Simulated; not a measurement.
# MoS₂: density of states by element and shell

MoS₂ (space group R3m, No. 160), with a = 3.160 Å and c = 18.450 Å. Calculated with the r²SCAN functional (a plane-wave cutoff of 500 eV and 10 × 10 × 10 k-points); the density of states was taken on 18 × 18 × 18 k-points. Zero is the top of the valence band. Much of the empty weight without a curve is what the projection leaves unassigned; the run counts them as Mo 5p, though other empty shells have a part in them.

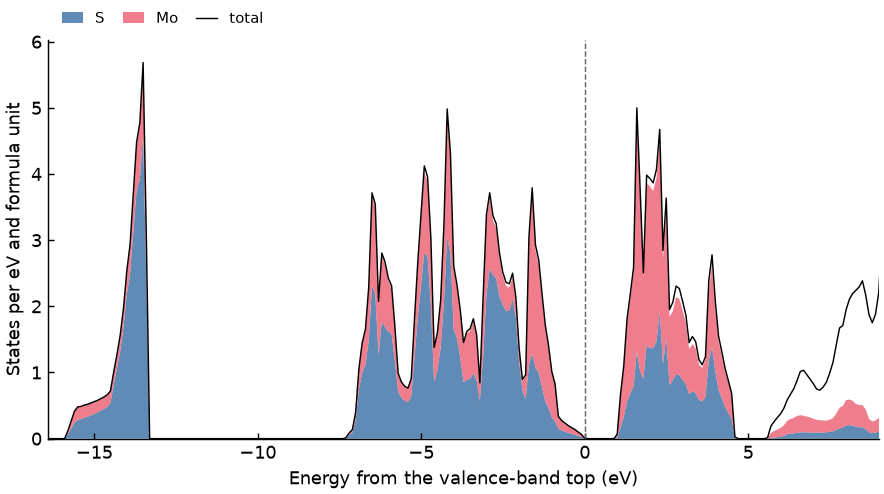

At the top of the valence band, within 1 eV of its edge, the states are a mix of Mo 4d (58 %) and S 3p (36 %). A gap of 1.1 eV follows; the lowest empty states (up to 1.5 eV above the edge) are mainly Mo 4d (62 %) with S 3p (32 %). On a band path, which meets the edges better than this mesh, the gap is 1.0 eV. The tallest filled peak in the plot stands near −13.5 eV and is mainly S 3s (80 %) with Mo 4d (17 %). Two groups of filled states stand apart in the plot, 6.1 eV from each other: 14 electrons per formula unit between −7.3 and 0.0 eV (S 3p leads) and 4 electrons per formula unit between −15.8 and −13.4 eV (S 3s leads).

r²SCAN as a rule gives too small a gap.

Cost of the run (SCF, bands and DOS, r2SCAN, MoS2, 3 atoms, k-mesh 10×10×10, cutoff 500 eV, dense mesh 18×18×18): 66 s of wall time on 2 threads of Arm Neoverse V1, shared host.
